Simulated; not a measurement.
# Al2O3 (R-3c), small polaron or free hole

Question: is an added hole in Al2O3 (R-3c) a free carrier or a small polaron? The trial puts it on one O atom. The model is a cell of 80 host atoms; several levels of theory are compared, with their cost.

Program: an electronic-structure code. Level of theory: plane-wave PAW DFT, PBE+U; relaxation of all atoms of a supercell at fixed charge in a uniform background; PAW set soft_1. Results are calculated unless marked as measured.

### 1. The structure

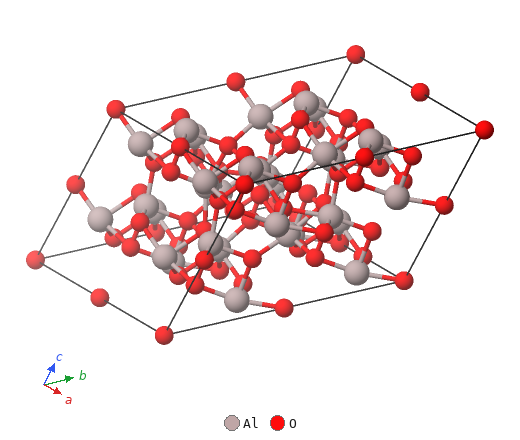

The starting structure, seen slightly off an axis (aluminium light grey, oxygen red). Bonds to atoms that aren't drawn are left out. Some periodic images of atoms are drawn too.

The cell holds 80 atoms: 32 Al and 48 O. Its edges and angles: a = 10.361 Å, b = 10.361 Å, c = 10.361 Å, α = 55.3°, β = 55.3°, γ = 55.3°. It derives from Al2O3 (space group R-3c). Nearest the centre at fractional (0.625, 0.278, 0.472): O49 at 0.00 Å, Al2 at 2.12 Å, Al41 at 2.12 Å, Al53 at 2.24 Å, Al54 at 2.24 Å, O16 at 2.55 Å, O80 at 2.55 Å, O18 at 2.65 Å. The cell carries charge +1.

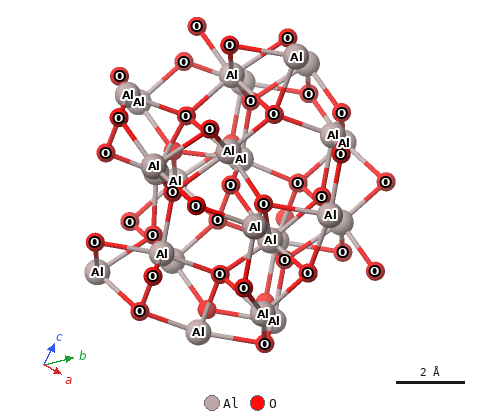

The atoms within 5 Å of the centre.

Screening for the image-charge correction: ε∞ = (3.29, 3.29, 3.26), ε0 = (9.66, 9.66, 11.75), from a response run on this crystal (DFPT, PBEsol) at that run's own cell.

The cell's shortest repeat is 9.6 Å.

The centre named in tables marks the trial (one O atom), and distances without another origin count from it. The distances above are those of the displaced start.

### 2. Relaxation with the hole, PBE+U (4 eV)

U stands in for exact exchange at the cost of a semilocal run. Since the answer hangs on its value, the start is relaxed again for each U. U acts on O p 4.0 eV, through orthogonalised atomic orbitals. A carrier doesn't trap itself from the perfect lattice, where equivalent sites compete, so the atoms around the trial site start displaced and the spin starts there. The total moment is locked to that of one carrier.

The input, qp1_M1_trap.U4relax/input.yaml:

```yaml
crystal:
  lattice:
    - [4.80788353, 2.77583285, 8.7484142]
    - [-4.80788353, 2.77583285, 8.7484142]
    - [0.0, -5.5516657, 8.7484142]
  atoms:
    - { symbol: Al, position: [0.323944, 0.323944, 0.323944] }
    - { symbol: Al, position: [0.399564, 0.445738, 0.419949] }
    - { symbol: Al, position: [0.073944, 0.073944, 0.073944] }
    - { symbol: Al, position: [0.176056, 0.176056, 0.176056] }
    - { symbol: O, position: [0.221925, 0.028075, 0.375] }
    - { symbol: O, position: [0.471925, 0.125, 0.278075] }
    - { symbol: O, position: [0.028075, 0.375, 0.221925] }
    - { symbol: O, position: [0.375, 0.221925, 0.028075] }
    - { symbol: O, position: [0.125, 0.278075, 0.471925] }
    - { symbol: O, position: [0.278075, 0.471925, 0.125] }
    - { symbol: Al, position: [0.323944, 0.323944, 0.823944] }
    - { symbol: Al, position: [0.426056, 0.426056, 0.926056] }
    - { symbol: Al, position: [0.073944, 0.073944, 0.573944] }
    - { symbol: Al, position: [0.176056, 0.176056, 0.676056] }
    - { symbol: O, position: [0.221925, 0.028075, 0.875] }
    - { symbol: O, position: [0.471925, 0.125, 0.778075] }
    - { symbol: O, position: [0.028075, 0.375, 0.721925] }
    - { symbol: O, position: [0.375, 0.221925, 0.528075] }
    - { symbol: O, position: [0.125, 0.278075, 0.971925] }
    - { symbol: O, position: [0.278075, 0.471925, 0.625] }
    - { symbol: Al, position: [0.323944, 0.823944, 0.323944] }
    - { symbol: Al, position: [0.426056, 0.926056, 0.426056] }
    - { symbol: Al, position: [0.073944, 0.573944, 0.073944] }
    - { symbol: Al, position: [0.176056, 0.676056, 0.176056] }
    - { symbol: O, position: [0.221925, 0.528075, 0.375] }
    - { symbol: O, position: [0.471925, 0.625, 0.278075] }
    - { symbol: O, position: [0.028075, 0.875, 0.221925] }
    - { symbol: O, position: [0.375, 0.721925, 0.028075] }
    - { symbol: O, position: [0.125, 0.778075, 0.471925] }
    - { symbol: O, position: [0.278075, 0.971925, 0.125] }
    - { symbol: Al, position: [0.323944, 0.823944, 0.823944] }
    - { symbol: Al, position: [0.426056, 0.926056, 0.926056] }
    - { symbol: Al, position: [0.073944, 0.573944, 0.573944] }
    - { symbol: Al, position: [0.176056, 0.676056, 0.676056] }
    - { symbol: O, position: [0.221925, 0.528075, 0.875] }
    - { symbol: O, position: [0.471925, 0.625, 0.778075] }
    - { symbol: O, position: [0.028075, 0.875, 0.721925] }
    - { symbol: O, position: [0.375, 0.721925, 0.528075] }
    - { symbol: O, position: [0.125, 0.778075, 0.971925] }
    - { symbol: O, position: [0.278075, 0.971925, 0.625] }
    - { symbol: Al, position: [0.850449, 0.330066, 0.304233] }
    - { symbol: Al, position: [0.926056, 0.426056, 0.426056] }
    - { symbol: Al, position: [0.573944, 0.073944, 0.073944] }
    - { symbol: Al, position: [0.676056, 0.176056, 0.176056] }
    - { symbol: O, position: [0.721925, 0.028075, 0.375] }
    - { symbol: O, position: [0.971925, 0.125, 0.278075] }
    - { symbol: O, position: [0.528075, 0.375, 0.221925] }
    - { symbol: O, position: [0.875, 0.221925, 0.028075] }
    - { symbol: O, position: [0.625, 0.278075, 0.471925], spin: 1.0 }
    - { symbol: O, position: [0.778075, 0.471925, 0.125] }
    - { symbol: Al, position: [0.823944, 0.323944, 0.823944] }
    - { symbol: Al, position: [0.926056, 0.426056, 0.926056] }
    - { symbol: Al, position: [0.567504, 0.048368, 0.586756] }
    - { symbol: Al, position: [0.682418, 0.163283, 0.701671] }
    - { symbol: O, position: [0.721925, 0.028075, 0.875] }
    - { symbol: O, position: [0.971925, 0.125, 0.778075] }
    - { symbol: O, position: [0.528075, 0.375, 0.721925] }
    - { symbol: O, position: [0.875, 0.221925, 0.528075] }
    - { symbol: O, position: [0.625, 0.278075, 0.971925] }
    - { symbol: O, position: [0.778075, 0.471925, 0.625] }
    - { symbol: Al, position: [0.823944, 0.823944, 0.323944] }
    - { symbol: Al, position: [0.926056, 0.926056, 0.426056] }
    - { symbol: Al, position: [0.573944, 0.573944, 0.073944] }
    - { symbol: Al, position: [0.676056, 0.676056, 0.176056] }
    - { symbol: O, position: [0.721925, 0.528075, 0.375] }
    - { symbol: O, position: [0.971925, 0.625, 0.278075] }
    - { symbol: O, position: [0.528075, 0.875, 0.221925] }
    - { symbol: O, position: [0.875, 0.721925, 0.028075] }
    - { symbol: O, position: [0.625, 0.778075, 0.471925] }
    - { symbol: O, position: [0.778075, 0.971925, 0.125] }
    - { symbol: Al, position: [0.823944, 0.823944, 0.823944] }
    - { symbol: Al, position: [0.926056, 0.926056, 0.926056] }
    - { symbol: Al, position: [0.573944, 0.573944, 0.573944] }
    - { symbol: Al, position: [0.676056, 0.676056, 0.676056] }
    - { symbol: O, position: [0.721925, 0.528075, 0.875] }
    - { symbol: O, position: [0.971925, 0.625, 0.778075] }
    - { symbol: O, position: [0.528075, 0.875, 0.721925] }
    - { symbol: O, position: [0.875, 0.721925, 0.528075] }
    - { symbol: O, position: [0.625, 0.778075, 0.971925] }
    - { symbol: O, position: [0.778075, 0.971925, 0.625] }
  host:
    repeats: [2, 2, 2]
    atoms:
      - { symbol: Al, position: [0.647888, 0.647888, 0.647888] }
      - { symbol: Al, position: [0.852112, 0.852112, 0.852112] }
      # ... 8 more atoms of the perfect host
total_charge: 1
basis:
  ecutwfc: 420
  xc_grid: 2
hamiltonian:
  xc: pbe
  hubbard:
    sites: [{ species: O, l: p, u_eff: 4.0 }]
    projectors: ortho-atomic
  pseudopotentials: { kind: paw, paw: { folder: soft_1 } }
kpoints:
  mp_grid: { grid: [1, 1, 1] }
magnetization:
  spin_polarized: true
  initial_magnetization: 1
  spin_locking: { lock_magnetization: hard }
scf:
  occupations: { method: fixed }
  max_iter: 60
output:
  forces: true
  charged_corrections:
    epsilon: [3.29, 3.29, 3.26]
    static_epsilon: [9.66, 9.66, 11.75]
    defect_position: [0.625, 0.278075, 0.471925]
relax:
  f_tol: 0.02
  max_steps: 60
  random_displacement: { amplitude: 0.02, seed: 6790 }
checkpoint:
  write: "../qp1_M1_trap.U4relax.run"
  compress: false
  write_wavefunctions: true
  write_every: 100000
```

Started as:

```bash
dft run input.yaml --threads 4 --pin off --max-ram 9420MiB --backend cpu --events-out ev --progress --plain --runs-dir out
```

Numbers of over 12 decimals in the logs are rounded to 6 here.

Log:

```text
[... repeated set-up lines and file paths are left out, and long positions are rounded to six places ...]
Engine: dft, aarch64-unknown-linux-gnu
Pseudopotentials: kind: paw
Pseudopotential: Al, paw, valence charge 3, recommended cutoff 420 eV (normal), soft_1/Al.paw
Pseudopotential: O, paw, valence charge 6, recommended cutoff 420 eV (normal), soft_1/O.paw
Functional definition: PBE
  parameter kappa = 0.804
  parameter beta = 0.066725
  exchange = pbe_x(kappa = kappa, mu = beta*pi^2/3)
  correlation = pbe_c(beta = beta)
Crystal: 80 atoms, lattice volume = 700.532 Å³
Basis set: ecut = 420 eV, 13721 PW (Γ), exchange–correlation on 144×144×144 points (8 copies of the dense FFT grid, shifted against one another)
Bands: 272, of which v1, the nominal top of the filled ones, is band 192 counted from 1 (191 counted from 0)
Symmetry: 1 space group operations
k-points: 1
Non-local potential: Al, projectors of the file, l = 0: 2, l = 1: 2, l = 2: 1
Non-local potential: O, projectors of the file, l = 0: 2, l = 1: 2, l = 2: 1
PAW form: soft (Blöchl's): semilocal exchange-correlation on the pseudo side does not see the compensation charge
PAW one-centre angular grid: Al, 110 points (default); XC on 64 Gauss nodes
PAW one-centre angular grid: O, 110 points (default); XC on 64 Gauss nodes
Initial density: superposition of atomic densities (chi_scale 0.1, normalization cell, long waves kept (reshape's long-wave potential 0.07 eV rms))
Starting moments: Σ|m| = 1 μB on 1 of 80 sites
Initial wavefunctions: pseudopotential atomic-orbital guess
Functional: x = pbe(κ = 0.804, μ = 0.219515), c = pbe(β = 0.066725)
SCF iter   1: F=—  HF=-44509.382326 eV  |F-HF|=—  |Δ(HF+E_count)|=         —  Δρ=7.37e-2 (↑7.25e-2 ↓7.37e-2)  dr2=1.38e2  dr2_m=3.54e-1  M=1.000 μB ∫|m|=1.113 μB  β_m=0.30  ethr=3.10e-3  ⟨swp⟩=5.0  Hψ=1650  notcnv=0  defer=154
preconditioner: auto → Resta (q_TF=auto, 2.467 Å⁻¹)  ε∞=3.2  [insulator: Δε(μ)=0.522 eV  Ē_g=18.576 eV  n_scr=174 (ndim 8)  ℏωp=27.5 eV  f_vac=0.000  ε∞_Penn≈3.2]
spin=Collinear: Resta preconditioning applied to the charge; magnetization (m = ρ↑ − ρ↓) channel mixes plain (no charge-response kernel on spin).
SCF iter   2: F=—  HF=-44493.703480 eV  |F-HF|=—  |Δ(HF+E_count)|=    1.57e1  Δρ=3.61e-2 (↑3.49e-2 ↓3.61e-2)  dr2=3.60e1  dr2_m=1.94e-1  M=1.000 μB ∫|m|=1.093 μB  β_m=0.46  ethr=3.10e-3  ⟨swp⟩=2.5  Hψ=951  notcnv=0  defer=156
SCF iter   3: F=—  HF=-44494.710506 eV  |F-HF|=—  |Δ(HF+E_count)|=    1.01e0  Δρ=1.30e-2 (↑1.24e-2 ↓1.30e-2)  dr2=2.56e0  dr2_m=3.19e-2  M=1.000 μB ∫|m|=1.183 μB  β_m=0.66  ethr=3.10e-3  ⟨swp⟩=2.5  Hψ=864  notcnv=0  defer=156
SCF iter   4: F=—  HF=-44495.511255 eV  |F-HF|=—  |Δ(HF+E_count)|=   8.01e-1  Δρ=2.31e-3 (↑2.31e-3 ↓2.26e-3)  dr2=7.01e-2  dr2_m=5.89e-4  M=1.000 μB ∫|m|=1.119 μB  β_m=0.74  ethr=6.70e-4  ⟨swp⟩=3.0  Hψ=947  notcnv=0  defer=157
SCF iter   5: F=—  HF=-44495.544412 eV  |F-HF|=—  |Δ(HF+E_count)|=   3.32e-2  Δρ=8.41e-4 (↑8.41e-4 ↓6.81e-4)  dr2=1.01e-2  dr2_m=1.43e-4  M=1.000 μB ∫|m|=1.095 μB  β_m=0.73  ethr=1.83e-5  ⟨swp⟩=3.0  Hψ=771  notcnv=0  defer=157
SCF iter   6: F=—  HF=-44495.548515 eV  |F-HF|=—  |Δ(HF+E_count)|=   4.10e-3  Δρ=2.03e-4 (↑1.59e-4 ↓2.03e-4)  dr2=5.58e-4  dr2_m=2.11e-5  M=1.000 μB ∫|m|=1.085 μB  β_m=0.83  ethr=2.63e-6  ⟨swp⟩=2.5  Hψ=778  notcnv=0  defer=157
SCF iter   7: F=—  HF=-44495.549634 eV  |F-HF|=—  |Δ(HF+E_count)|=   1.12e-3  Δρ=9.37e-5 (↑6.08e-5 ↓9.37e-5)  dr2=1.01e-4  dr2_m=8.65e-6  M=1.000 μB ∫|m|=1.082 μB  β_m=0.92  ethr=1.46e-7  ⟨swp⟩=2.0  Hψ=929  notcnv=0  defer=157
SCF iter   8: F=—  HF=-44495.549742 eV  |F-HF|=—  |Δ(HF+E_count)|=   1.08e-4  Δρ=7.04e-5 (↑5.00e-5 ↓7.04e-5)  dr2=4.82e-5  dr2_m=5.48e-6  M=1.000 μB ∫|m|=1.082 μB  β_m=0.89  ethr=2.63e-8  ⟨swp⟩=2.0  Hψ=775  notcnv=0  defer=157
iter 9 did not close the SCF: its close was put off for a magnetic moment that had not settled (scf_convergence_deferred on its scf_iter line)
SCF iter   9: F=-44495.549771 eV  HF=-44495.549764 eV  |F-HF|=7.25e-6  |Δ(HF+E_count)|=   2.23e-5  Δρ=4.23e-5 (↑9.60e-6 ↓4.23e-5)  dr2=5.15e-6  dr2_m=3.27e-6  M=1.000 μB ∫|m|=1.082 μB  β_m=0.95  ethr=2.61e-9  ⟨swp⟩=2.0  Hψ=1695  notcnv=0
iter 10 did not close the SCF: its close was put off for a magnetic moment that had not settled (scf_convergence_deferred on its scf_iter line)
SCF iter  10: F=-44495.549798 eV  HF=-44495.549798 eV  |F-HF|=7.32e-7  |Δ(HF+E_count)|=   3.42e-5  Δρ=2.46e-5 (↑1.42e-5 ↓2.46e-5)  dr2=4.78e-6  dr2_m=7.55e-7  M=1.000 μB ∫|m|=1.082 μB  β_m=0.97  ethr=1.34e-9  ⟨swp⟩=1.0  Hψ=1612  notcnv=0
SCF iter  11: F=-44495.549805 eV  HF=-44495.549807 eV  |F-HF|=2.36e-6  |Δ(HF+E_count)|=   8.76e-6  Δρ=1.65e-5 (↑1.42e-5 ↓1.65e-5)  dr2=3.88e-6  dr2_m=1.48e-7  M=1.000 μB ∫|m|=1.082 μB  ethr=1.25e-9  ⟨swp⟩=2.0  Hψ=1453  notcnv=0
SCF 1 converged in 11 iterations: F = -44495.549805 eV  dr2 = 3.88e-6
  greatest PAW one-centre occupation: 0.875 electrons in one spin orbital (limit 2), on the O atom at site 48 (counted from 0), in its partial waves of l = 0
relax step   1: F+E_penalty+E_count = -44495.54980469 eV  Δ(F+E_penalty+E_count) = +0.000e0 eV  max|allowed force component| = 3.572e0 eV/Å  Δτ_max = 0.0000 Å  (11 SCF iters, dr2 threshold 1.00e-5 eV, accepted)
[...]
relax step   7: F+E_penalty+E_count = -44497.23962659 eV  Δ(F+E_penalty+E_count) = -7.374e-2 eV  max|allowed force component| = 1.405e-1 eV/Å  Δτ_max = 0.0439 Å  (11 SCF iters, accepted)
relax step   8: F+E_penalty+E_count = -44497.24743769 eV  Δ(F+E_penalty+E_count) = -7.811e-3 eV  max|allowed force component| = 1.220e-1 eV/Å  Δτ_max = 0.0203 Å  (8 SCF iters, dr2 threshold 1.36e-6 eV, accepted)
relax step   9: F+E_penalty+E_count = -44497.25081112 eV  Δ(F+E_penalty+E_count) = -3.373e-3 eV  max|allowed force component| = 6.651e-2 eV/Å  Δτ_max = 0.0064 Å  (7 SCF iters, dr2 threshold 1.03e-6 eV, accepted)
relax step  10: F+E_penalty+E_count = -44497.04039343 eV  Δ(F+E_penalty+E_count) = +2.104e-1 eV  max|allowed force component| = 5.813e-1 eV/Å  Δτ_max = 0.0864 Å  (14 SCF iters, dr2 threshold 1.31e-6 eV, rejected (line search))
relax step  11: F+E_penalty+E_count = -44497.25243475 eV  Δ(F+E_penalty+E_count) = -1.624e-3 eV  max|allowed force component| = 2.860e-2 eV/Å  Δτ_max = 0.0106 Å  (13 SCF iters, accepted)
[...]
relax step  12: F+E_penalty+E_count = -44497.25262266 eV  Δ(F+E_penalty+E_count) = -1.879e-4 eV  max|allowed force component| = 1.083e-2 eV/Å  Δτ_max = 0.0023 Å  (8 SCF iters, accepted)
NSCF: frozen V_eff on 1 k-points
the band table was solved once a step of the walk had ended and its energy, with any forces and stress, was formed, with the checks that follow a solve (2260 applications of the Hamiltonian). They found nothing against the state; [...]
SCF converged after 8 iterations
Stability checked in part: among states of this total moment the steps that led to this state did not find it unstable. No probe was made; neither looks for a lower state of another moment (fixed_total_moment; see scf.lower_state_search)
Magnetization: 1.0000 μB (192.0000 up, 191.0000 down)
Absolute magnetization: 1.0999 μB (∫|ρ↑−ρ↓|, with the PAW one-centre terms)
Spin contamination: 0.0035 ħ² per cell (⟨S²⟩ above its minimum at these occupations)
Per-site moments (μB) at R_I (Å): [(-6.38983473074421e-5, 0.764342), (-0.00198497, 0.764432), (-3.150813952853672e-5, 0.769779), [... 77 left out ...]
Free energy (F): -44497.252623 eV
Harris-Foulkes:  -44497.252623 eV  (|F-HF|=2.01e-9)
Internal energy: -44497.252623 eV  (E = F + TS)
E sigma→0 (E₀):  -44497.252623 eV
Fermi energy:    6.269073 (↑ 6.269073, ↓ 6.268482) eV
--- Per-component energies (eV) ---
  E_band       = 151.076752
  E_kinetic    = 9129.615381
  E_local      = -16085.972615  (includes V_loc(G=0)·N_el)
  E_nonlocal   = 2815.223029
  E_hartree    = 6168.568049
  E_xc         = -4715.723754
  E_vxc        = -5419.939337  (∫ρ·V_xc dr)
  E_hubbard    = 63.739220  (on-site DFT+U / exact-exchange correction)
  E_vhub       = -373.753533  (the Hubbard potential's part of the band-sum identity)
  E_paw        = -22877.651111  (= ΣΔE_a)
  E_vpaw       = -2251.273038  (= ΣTr[D̂ρ^β])
  E_aug_tail   = 0.038721  (compensation charges beyond the density's cutoff)
  E_ewald      = -18995.089544
  E_smearing   = -0.000000  (= −TS)
  E_closure    = -0.000000  (closes the sum)
  E_deformation_potential = 18.139510  (in the stress; not in F)
  Σ components = -44497.252623   (vs F -44497.252623, Δ=0.00e0)
--- Forces (eV/Å), atoms counted from 1 ---
  atom   1  Al    -0.00564207    -0.00505051     0.00320755
  atom   2  Al     0.00196263    -0.00287954     0.00612692
  [... 13 atoms left out ...]
  atom  16  O     -0.00394059     0.00126746     0.00709807
  [... 1 atom left out ...]
  atom  18  O     -0.00152886     0.00497064     0.00143002
  [... 22 atoms left out ...]
  atom  41  Al     0.00668561    -0.00739155    -0.00466524
  [... 7 atoms left out ...]
  atom  49  O      0.00249511    -0.00506685    -0.00304169
  [... 3 atoms left out ...]
  atom  53  Al    -0.00103877     0.00622636     0.00846622
  atom  54  Al    -0.00166927     0.00082058     0.00596186
  [... 3 atoms left out ...]
  atom  58  O     -0.00082200    -0.00575467    -0.00219945
  [... 6 atoms left out ...]
  atom  65  O     -0.00615337    -0.00181707     0.00288001
  [... 14 atoms left out ...]
  atom  80  O      0.00181923     0.00074903    -0.00224469
  max |Σ_I F_I| component: 2.29e-5 eV/Å
--- Charged-cell corrections in eV (Makov–Payne, q = +1.000 e, ε = [9.660, 9.660, 11.750]) ---
  F (periodic)     = -44497.252623  (uncorrected; the corrections below are reported, never added to it)
  E_corr1          = +0.227064  (monopole, q²α_M/2ε̄L, of the cell on which ε is isotropic)
  F Makov-Payne    = -44497.025559  (F + E_corr1; no measured alignment; for a localised charge, not one spread in a band: unchecked)
  no potential alignment in this run, which stands beside a crystal: run the host's input off dft write-host-input, and read the two finished runs by dft place-levels (neither reads a slab, a wire or a sheet, whose cell leaves a vacuum)
--- Band table (eV) ---
  k-point 0 ↑: bands = ["-11.7011", "-11.1552", "-10.4311", "-10.3589", [... 264 left out ...] "20.1416", "20.2052", "20.2473", "20.2834"]
  k-point 0 ↓: bands = ["-11.3703", "-10.5150", "-10.4221", "-10.3493", [... 264 left out ...] "20.1456", "20.2149", "20.2541", "20.2936"]
Occupation matrices written to <dir>
--- Relaxed structure (12 steps of the walk, 9 accepted, 0 SCFs on fresh bases) ---
  F+E_penalty+E_count = -44497.25262266 eV   max|allowed force component| = 1.083e-2 eV/Å
  atoms:
    - { symbol: Al, position: [0.322679, 0.321636, 0.323215] }
    - { symbol: Al, position: [0.412048, 0.437220, 0.420166] }
    [... 13 atoms left out ...]
    - { symbol: O, position: [0.474676, 0.124240, 0.773820] }
    [... 1 atom left out ...]
    - { symbol: O, position: [0.375397, 0.222181, 0.528705] }
    [... 22 atoms left out ...]
    - { symbol: Al, position: [0.838246, 0.329913, 0.312567] }
    [... 7 atoms left out ...]
    - { symbol: O, position: [0.625185, 0.296545, 0.453792] }
    [... 3 atoms left out ...]
    - { symbol: Al, position: [0.566129, 0.062990, 0.584655] }
    - { symbol: Al, position: [0.683971, 0.165492, 0.686689] }
    [... 3 atoms left out ...]
    - { symbol: O, position: [0.874988, 0.221338, 0.527738] }
    [... 6 atoms left out ...]
    - { symbol: O, position: [0.723327, 0.527335, 0.373513] }
    [... 14 atoms left out ...]
    - { symbol: O, position: [0.775472, 0.976197, 0.625685] }
```

Elapsed: 2.8 min, on 4 threads of Arm Neoverse V1, shared host; peak memory 1.4 GiB; 11 min of CPU time.

[end of part 1 of 3]

[Logs are printed without paths, hosts, clocks, repeated set-up lines and the standing remarks that a program may print on its own settings, such as how far it seeks lower states.]

[Hosts, paths, dates, database ids (printed as entryN), source tags and the programs' standing remarks are cut or masked in the printed files.]

[For some hosts the program warned that the k-mesh of the response run may be too coarse for force constants and the static dielectric constant; such warnings are not shown here.]
